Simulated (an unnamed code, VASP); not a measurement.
# TaSe2: VASP beside the unnamed code

Aim: how closely do two programs agree when they are given the same cell, functional and k mesh?

Program: the unnamed code. Level of theory: plane waves, with VASP 6.6.1 beside it; single point at PBEsol. Results are calculated unless marked as measured.

**1. Set-up**

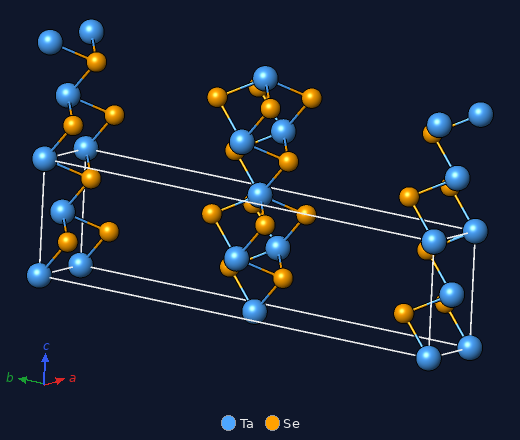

Start, viewed from a free direction; tantalum blue, selenium orange. 1×1×2 cells are drawn. This picture shows the conventional cell, with its axes. Some periodic images of atoms are drawn too.

As a file:

```cif
data_structure
_symmetry_space_group_name_H-M 'Fmm2'
_symmetry_Int_Tables_number 42
_cell_length_a 3.4210
_cell_length_b 24.3410
_cell_length_c 5.9700
_cell_angle_alpha 90.000
_cell_angle_beta 90.000
_cell_angle_gamma 90.000
_cell_volume 497.13
loop_
_atom_site_label
_atom_site_type_symbol
_atom_site_symmetry_multiplicity
_atom_site_Wyckoff_symbol
_atom_site_fract_x
_atom_site_fract_y
_atom_site_fract_z
_atom_site_occupancy
Ta1 Ta 4 a 0.00000 0.00000 0.00000 1
Se1 Se 8 c 0.50000 0.43163 0.33400 1
```

**2. The unnamed code: single point, PBEsol**

The unnamed code runs on its default PAW (the set named soft_2) files.

With cell and atoms fixed, the geometry can't cause a difference; cores, projectors, grids and the points listed under the comparison can.

File input.yaml:

```yaml
crystal:
  lattice:
    - [0.0, 12.1705, 2.985]
    - [1.7105, 0.0, 2.985]
    - [1.7105, 12.1705, 0.0]
  atoms:
    - { symbol: Ta, position: [0.0, 0.0, 0.0] }
    - { symbol: Se, position: [0.26563, 0.40237, 0.59763] }
    - { symbol: Se, position: [0.40237, 0.26563, 0.73437] }
hamiltonian:
  xc: pbesol
  pseudopotentials: { kind: paw }
kpoints:
  mp_grid: { grid: [8, 8, 8] }
scf:
  occupations: { method: gaussian, width: 0.05 }
  n_extra_bands: 4
output:
  forces: true
  stress: true
  eigenvalues: true
```

The run is started by

```sh
$ dft run input.yaml --threads 2 --pin off --max-ram 4608MiB --backend cpu --events-out ev --progress --plain --runs-dir out
```

Numbers of over 12 decimals in the logs are rounded to 6 here.

The log of the run:

```text
basis.fft_grid_basis auto: the FFT boxes are laid along the combinations [[1, -1, -1], [0, 1, 0], [0, 0, 1]] of the cell's own vectors, 3.421, 3.440 and 12.290 Å long. The dense box has 24×24×90 points. Along the cell's own vectors, as sized, it would have 90×24×90, 3.75 times as many. basis.fft_grid_basis: typed keeps the cell's own vectors: state it where this run's energies or levels are differenced outside the engine with another run's, or held beside a run that keeps those vectors.
scf.n_extra_bands = 4 over 23 filled bands (N_el = 45.0): the run solves 27 bands
Engine: dft, aarch64-unknown-linux-gnu
Pseudopotentials: kind: paw
Pseudopotential: Ta, paw, valence charge 13, recommended cutoff 420 eV (normal), Ta.paw
Pseudopotential: Se, paw, valence charge 16, recommended cutoff 420 eV (normal), Se.paw
Functional definition: PBEsol
  exchange = pbesol_x
  correlation = pbesol_c
Crystal: 3 atoms, lattice volume = 124.281 Å³
Basis set: ecut = 420 eV, 2417 PW (Γ), FFT grids on a1−a2−a3, a2, a3, exchange–correlation on 48×48×180 points (8 copies of the dense FFT grid, shifted against one another)
Bands: 27, of which v1, the nominal top of the filled ones, is band 23 counted from 1 (22 counted from 0)
Symmetry: 4 space group operations
Space group: Fmm2 (ITA 42), of the structure as read, at distance tolerance 5.0e-5 Å
k-points: 95 of 512 (time reversal used)
Non-local potential: Ta, projectors of the file, l = 0: 3, l = 1: 2, l = 2: 2, l = 3: 1
Non-local potential: Se, projectors of the file, l = 0: 2, l = 1: 2, l = 2: 3, l = 3: 1
PAW form: soft (Blöchl's): semilocal exchange-correlation on the pseudo side does not see the compensation charge
PAW frozen core: Ta, regenerated for the run's functional, and the local potential with it (the file was generated under x = pbe(κ = 0.804, μ = 0.219515), c = pbe(β = 0.066725))
PAW frozen core: Se, regenerated for the run's functional, and the local potential with it (the file was generated under x = pbe(κ = 0.804, μ = 0.219515), c = pbe(β = 0.066725))
PAW one-centre angular grid: Ta, 590 points (default); XC on 64 Gauss nodes
PAW one-centre angular grid: Se, 590 points (default); XC on 64 Gauss nodes
Initial density: superposition of atomic densities (neutral atoms: chi_scale 0, normalization atom), corrected by the library's trained network
Initial wavefunctions: pseudopotential atomic-orbital guess
Functional: x = pbesol(κ = 0.804, μ = 0.123457), c = pbesol(β = 0.046)
SCF iter   1: F=—  HF=-20657.343140 eV  |F-HF|=—  |Δ(HF+E_count)|=         —  Δρ=2.93e-3  dr2=1.20e-2  ethr=1.77e-3  ⟨swp⟩=7.5  Hψ=11367  notcnv=0
preconditioner: auto → LDOS  [metal: Δε(μ)=0.018 eV  Ē_g=8.324 eV  σ=0.050 eV  W_gap=0.21  n_scr=30 (ndim 8)  ℏωp=13.7 eV  f_vac=0.475  D(μ)=4.00/eV (n_scr^D=34)  β→1.0]
SCF iter   2: F=—  HF=-20657.347593 eV  |F-HF|=—  |Δ(HF+E_count)|=   4.45e-3  Δρ=9.02e-4  dr2=1.24e-3  ethr=2.67e-5  ⟨swp⟩=2.2  Hψ=5826  notcnv=0  defer=23
SCF iter   3: F=—  HF=-20657.347264 eV  |F-HF|=—  |Δ(HF+E_count)|=   3.29e-4  Δρ=3.93e-4  dr2=3.28e-4  ethr=2.76e-6  ⟨swp⟩=2.0  Hψ=4663  notcnv=0  defer=23
SCF iter   4: F=—  HF=-20657.347171 eV  |F-HF|=—  |Δ(HF+E_count)|=   9.26e-5  Δρ=1.74e-4  dr2=1.10e-4  ethr=7.29e-7  ⟨swp⟩=2.0  Hψ=4542  notcnv=0  defer=23
SCF iter   5: F=—  HF=-20657.347170 eV  |F-HF|=—  |Δ(HF+E_count)|=   1.12e-6  Δρ=6.63e-5  dr2=1.17e-5  ethr=2.45e-7  ⟨swp⟩=2.0  Hψ=3052  notcnv=0  defer=23
SCF iter   6: F=—  HF=-20657.347164 eV  |F-HF|=—  |Δ(HF+E_count)|=   6.42e-6  Δρ=2.85e-5  dr2=3.89e-6  ethr=2.60e-8  ⟨swp⟩=2.0  Hψ=4528  notcnv=0  defer=23
SCF iter   7: F=-20657.347163 eV  HF=-20657.347163 eV  |F-HF|=3.44e-8  |Δ(HF+E_count)|=   4.81e-7  Δρ=6.61e-6  dr2=7.11e-8  ethr=2.22e-10  ⟨swp⟩=6.7  Hψ=12892  notcnv=0
SCF 1 converged in 7 iterations: F = -20657.347163 eV  dr2 = 7.11e-8
  greatest PAW one-centre occupation: 1.000 electrons in one spin orbital (limit 2), on the Se atom at site 2 (counted from 0), in its partial waves of l = 2
SCF converged after 7 iterations
Free energy (F): -20657.347163 eV
Harris-Foulkes:  -20657.347163 eV  (|F-HF|=3.44e-8)
Internal energy: -20657.342120 eV  (E = F + TS)
E sigma→0 (E₀):  -20657.344642 eV
Entropy (-TS):   -0.005043 eV (-1.681 meV/atom)
Fermi energy:    3.270599 eV
--- Per-component energies (eV) ---
  E_band       = -1224.334596
  E_kinetic    = 604.262444
  E_local      = -17269.693172  (includes V_loc(G=0)·N_el)
  E_nonlocal   = -1168.522584
  E_hartree    = 8344.806473
  E_xc         = -424.238438
  E_vxc        = -400.705537  (∫ρ·V_xc dr)
  E_paw        = -12007.987665  (= ΣΔE_a)
  E_vpaw       = 320.704303  (= ΣTr[D̂ρ^β])
  E_aug_tail   = -0.001018  (compensation charges beyond the density's cutoff)
  E_ewald      = 1261.801292
  E_core_change = 2.230547  (= ΣΔE_core)
  E_smearing   = -0.005043  (= −TS)
  E_closure    = 0.000000  (closes the sum)
  Σ components = -20657.347163   (vs F -20657.347163, Δ=0.00e0)
--- Forces (eV/Å), atoms counted from 1 ---
  atom   1  Ta     0.00000000     0.00000000     0.09491742
  atom   2  Se     0.00000000    -0.01229013    -0.04747223
  atom   3  Se     0.00000000     0.01229013    -0.04747223
  max |Σ_I F_I| component: 2.70e-5 eV/Å
--- Stress (GPa, compression-positive) ---
       -0.270827      -0.000000      -0.000000
       -0.000000       0.052061      -0.000000
       -0.000000      -0.000000      -0.785337
  P = ⅓ Tr σ = -0.3347 GPa (-3.347 kbar)
--- Band table (eV; the first three rows and the last of 95) ---
  k-point 0: bands = [... 19 lower, 1.6944, 2.4339, 2.4347, 3.9610, 6.5110, 6.6099, 6.6674, 6.7129]
  k-point 1: bands = [... 19 lower, 1.4849, 2.0804, 2.4061, 3.7996, 6.1583, 6.3318, 6.4830, 6.9515]
  k-point 2: bands = [... 19 lower, 1.4267, 1.9010, 2.0586, 3.1750, 6.0165, 6.2273, 6.6150, 7.6796]
  k-point 94: bands = [... 19 lower, 0.8032, 1.7398, 2.4502, 2.8932, 6.4945, 6.8213, 7.4258, 7.9529]
```

Run time: 16 s. Hardware: 2 threads of Arm Neoverse V1, shared host; peak memory 0.51 GiB.

The column dr2 measures how far the density is from self-consistency, as an energy; F and HF (Harris–Foulkes) agree once it is small.

The run ends at a pressure of -0.33 GPa, with forces up to 0.095 eV/Å.

**3. VASP: single point, PBEsol**

The same cell, functional, mesh and smearing now go to VASP, with its own data sets and cutoff.

Lines of VASP's logs that name or quote its potential files are left out.

File INCAR:

```
SYSTEM = TaSe2
PREC = Accurate
ENCUT = 400
EDIFF = 1E-05
NELM = 100
ISMEAR = 0
SIGMA = 0.05
LREAL = .FALSE.
ALGO = Normal
GGA = PS
NBANDS = 17
LASPH = .TRUE.
LORBIT = 11
LWAVE = .FALSE.
LCHARG = .FALSE.
KPAR = 4
```

File POSCAR:

```
TaSe2
1.0
    0.0000000000     12.1705000000      2.9850000000
    1.7105000000      0.0000000000      2.9850000000
    1.7105000000     12.1705000000      0.0000000000
Ta Se
1 2
Direct
    0.0000000000      0.0000000000      0.0000000000
    0.2656300000      0.4023700000      0.5976300000
    0.4023700000      0.2656300000      0.7343700000
```

File KPOINTS:

```
Automatic mesh
0
Gamma
8 8 8
0 0 0
```

PAW data sets: Ta_pv and Se (PBE family, release 64).

The run is started by

```sh
$ mpirun -np 4 vasp_std
```

The log of the run:

```text
[banner, memory and clock lines left out]
running    4 mpi-ranks, on    1 nodes
 distrk:  each k-point on    1 cores,    4 groups
 distr:  one band on    1 cores,    1 groups

 POSCAR found type information on POSCAR TaSe
 POSCAR found :  2 types and       3 ions
|                                                                             |
|               ----> ADVICE to this user running VASP <----                  |
|                                                                             |
|     You enforced a specific xc type in the INCAR file but a different       |
|     [... a line on the potential file left out ...]
|     I HOPE YOU KNOW WHAT YOU ARE DOING!                                     |
|                                                                             |

 LDA part: xc-table for (Slater+PW92), standard interpolation
 POSCAR, INCAR and KPOINTS ok, starting setup
 FFT: planning ... GRIDC
 FFT: planning ... GRID_SOFT
 FFT: planning ... GRID
 WAVECAR not read
 entering main loop
       N       E                     dE             d eps       ncg     rms          rms(c)
DAV:   1     0.103402935067E+03    0.10340E+03   -0.97074E+03  3950   0.880E+02
DAV:   2    -0.166161999258E+02   -0.12002E+03   -0.11768E+03  4221   0.212E+02
DAV:   3    -0.237205387133E+02   -0.71043E+01   -0.70614E+01  4487   0.495E+01
DAV:   4    -0.238194566363E+02   -0.98918E-01   -0.98660E-01  4324   0.625E+00
DAV:   5    -0.238212888149E+02   -0.18322E-02   -0.18310E-02  4422   0.798E-01    0.157E+01
DAV:   6    -0.228408822231E+02    0.98041E+00   -0.48855E+00  3662   0.127E+01    0.710E+00
DAV:   7    -0.227051616531E+02    0.13572E+00   -0.96356E-01  3716   0.492E+00    0.284E+00
DAV:   8    -0.226731328856E+02    0.32029E-01   -0.16843E-01  4121   0.251E+00    0.409E-01
DAV:   9    -0.226705292333E+02    0.26037E-02   -0.76061E-03  4349   0.568E-01    0.170E-01
DAV:  10    -0.226695443164E+02    0.98492E-03   -0.27239E-03  4164   0.318E-01    0.675E-02
DAV:  11    -0.226695221151E+02    0.22201E-04   -0.39844E-04  4177   0.115E-01    0.503E-02
DAV:  12    -0.226697558410E+02   -0.23373E-03   -0.10806E-03  4044   0.129E-01    0.423E-02
DAV:  13    -0.226699084043E+02   -0.15256E-03   -0.71192E-05  3859   0.518E-02    0.208E-02
DAV:  14    -0.226701733789E+02   -0.26497E-03   -0.86498E-05  3958   0.394E-02    0.988E-03
DAV:  15    -0.226701929541E+02   -0.19575E-04   -0.21117E-06  2895   0.106E-02    0.300E-03
DAV:  16    -0.226702171881E+02   -0.24234E-04   -0.39225E-06  3252   0.856E-03    0.115E-03
DAV:  17    -0.226702174571E+02   -0.26903E-06   -0.15192E-07  1974   0.227E-03
   1 F= -.22670217E+02 E0= -.22667698E+02  d E =-.503905E-02
```

Hardware: 4 MPI ranks of Intel Xeon 6975P-C (Granite Rapids), shared host.

Parts of OUTCAR (step 3):

```text
ion  position               nearest neighbor table
   1  0.000  0.000  0.000-   2 2.58   3 2.58   2 2.58   3 2.58   2 2.60   3 2.60
   2  0.266  0.402  0.598-   1 2.58   1 2.58   1 2.60
   3  0.402  0.266  0.734-   1 2.58   1 2.58   1 2.60

  LATTYP: Found a face centered orthorhombic cell.
 ALAT       =     3.4210000000
 B/A-ratio  =     1.7451037708
 C/A-ratio  =     7.1151710026

 Subroutine GETGRP returns: Found  4 space group operations
 (whereof  4 operations were pure point group operations)

The static configuration has the point symmetry C_2v.

 Found     95 irreducible k-points:

   k-points           NKPTS =     95   k-points in BZ     NKDIM =     95   number of bands    NBANDS=     17

   dimension x,y,z NGX =    84 NGY =   24 NGZ =   80
   dimension x,y,z NGXF=   168 NGYF=   48 NGZF=  160

   ENCUT  =  400.0 eV  29.40 Ry    5.42 a.u.  20.44  5.61 20.04*2*pi/ulx,y,z

   NELECT =      23.0000    total number of electrons

 k-points in reciprocal lattice and weights: Automatic mesh
   0.00000000  0.00000000  0.00000000       0.002
   0.12500000 -0.00000000 -0.00000000       0.016
   0.25000000 -0.00000000 -0.00000000       0.016
   0.37500000  0.00000000  0.00000000       0.016
   0.50000000 -0.00000000 -0.00000000       0.008
   0.12500000  0.12500000  0.00000000       0.004
   0.25000000  0.12500000 -0.00000000       0.016
   0.37500000  0.12500000  0.00000000       0.016
   0.50000000  0.12500000  0.00000000       0.016
[...]
-0.12500000  0.37500000  0.50000000       0.004
   0.00000000  0.50000000  0.50000000       0.002

 average (electrostatic) potential at core
       1 -43.0873       2 -58.1290       3 -58.1290

 E-fermi :  -0.4812

 k-point     1 :       0.0000    0.0000    0.0000
  band No.  band energies     occupation
    ...
      7      -2.4704      2.00000
      8      -2.3819      2.00000
      9      -2.0514      2.00000
     10      -1.3162      2.00000
     11      -1.3152      2.00000
     12       0.2100      0.00000
     13       2.7633      0.00000
     14       2.8624      0.00000
     15       2.9237      0.00000
     16       2.9692      0.00000
    ...

 k-point     2 :       0.1250   -0.0000   -0.0000
  band No.  band energies     occupation
    ...
      7      -3.0993      2.00000
      8      -2.5308      2.00000
      9      -2.2684      2.00000
     10      -1.6702      2.00000
     11      -1.3396      2.00000
     12       0.0486      0.00000
     13       2.4103      0.00000
     14       2.5816      0.00000
     15       2.7373      0.00000
     16       3.2043      0.00000
    ...

 k-point     3 :       0.2500   -0.0000   -0.0000
  band No.  band energies     occupation
    ...
      8      -3.5038      2.00000
      9      -2.3247      2.00000
     10      -1.8503      2.00000
     11      -1.6845      2.00000
     12      -0.5773      1.99344
     13       2.2657      0.00000
     14       2.4769      0.00000
     15       2.8632      0.00000
     16       3.9320      0.00000
     17       5.2252      0.00000

  Total       -0.1203909      0.1687377     -0.5206281      0.0000000      0.0000000      0.0000000
  in kB       -1.5520240      2.1752880     -6.7116970      0.0000000      0.0000000      0.0000000
  external PRESSURE =      -2.0294777 kB  Pullay stress =       0.0000000 kB

  energy-cutoff  :      400.00
  volume of cell :      124.28
      direct lattice vectors                 reciprocal lattice vectors
     0.000000000 12.170500000  2.985000000    -0.292312189  0.041082946  0.167504188
     1.710500000  0.000000000  2.985000000     0.292312189 -0.041082946  0.167504188
     1.710500000 12.170500000  0.000000000     0.292312189  0.041082946 -0.167504188

 POSITION                                       TOTAL-FORCE (eV/Angst)
 -----------------------------------------------------------------------------------
      0.00000      0.00000      0.00000         0.000000      0.000000      0.096113
      1.71050     10.50631      1.99398         0.000000     -0.058483     -0.048057
      1.71050     13.83469      1.99398         0.000000      0.058483     -0.048057
 -----------------------------------------------------------------------------------
    total drift:                               -0.000000      0.000003     -0.000154

  FREE ENERGIE OF THE ION-ELECTRON SYSTEM (eV)
  ---------------------------------------------------
  free  energy   TOTEN  =       -22.6702174571 eV

  energy  without entropy=      -22.6651784102  energy(sigma->0) =      -22.66769793

 total charge
# of ion       s       p       d       tot
------------------------------------------
    1        0.291   6.186   2.315   8.792
    2        1.470   2.371   0.054   3.894
    3        1.470   2.371   0.054   3.894
--------------------------------------------------
tot          3.231  10.927   2.423  16.581

[... 3 further parts left out ...]
```

The run ends at a pressure of -0.20 GPa, with forces up to 0.096 eV/Å.

**4. Side by side**

Known differences besides the PAW data sets themselves: the data sets hold 45 valence electrons in the unnamed code (default PAW (the set named soft_2) files) and 23 in VASP; the cutoff is 420 eV in the unnamed code and 400 eV in VASP; the unnamed code makes its cores anew for this functional, VASP keeps those of its PBE data sets. Total energies have different zeros and are not compared.

Compared:

```tsv
quantity	unnamed code	VASP	difference
pressure (GPa)	-0.33	-0.20	-0.13
```

Forces (eV/Å; atoms numbered as in POSCAR):

```tsv
atom	unnamed code x, y, z	VASP x, y, z
Ta1	0.000, 0.000, 0.095	0.000, 0.000, 0.096
Se2	0.000, -0.012, -0.047	0.000, -0.058, -0.048
Se3	0.000, 0.012, -0.047	0.000, 0.058, -0.048
```

The forces differ by 22 meV/Å r.m.s., which is 45.4 % of the r.m.s. force of 0.05 eV/Å (both taken over all components).

**5. Looking for the cause**

The difference is large enough to ask for its cause, so further runs change the set-up of one program at a time, as the table lists.

```tsv
run	r.m.s. force difference (meV/Å)
as above	22
cores kept as stored, as VASP does, whose cores stay as stored	20
The unnamed code's larger PAW set (cutoff 640 eV)	18
```

Wall times of the further runs, in the table's order: the unnamed code 15 s and the unnamed code 72 s, on 2 threads of Arm Neoverse V1, shared host.

**6. Outcome**

```yaml
r_m_s_force_difference_single_point_pbesol: 22 meV/Å
```

What this shows: The r.m.s. force difference is 22 meV/Å (single point, PBEsol), beyond the 12 meV/Å picked in this series as the mark of a large difference. For single point, PBEsol: no further run halves the r.m.s. force difference; only the unnamed code's side was varied. 2 further runs on this material are not shown. Differences of this kind measure data sets and numerical settings, not the functional's error against experiment.

[Lines on the potential files, build, host, timing and source positions are cut from VASP's logs without a mark.]

[Logs are printed without paths, hosts, clocks, repeated set-up lines and the standing remarks that a program may print on its own settings, such as how far it seeks lower states.]

[Hosts, paths, dates, database ids (printed as entryN), source tags and the programs' standing remarks are cut or masked in the printed files.]
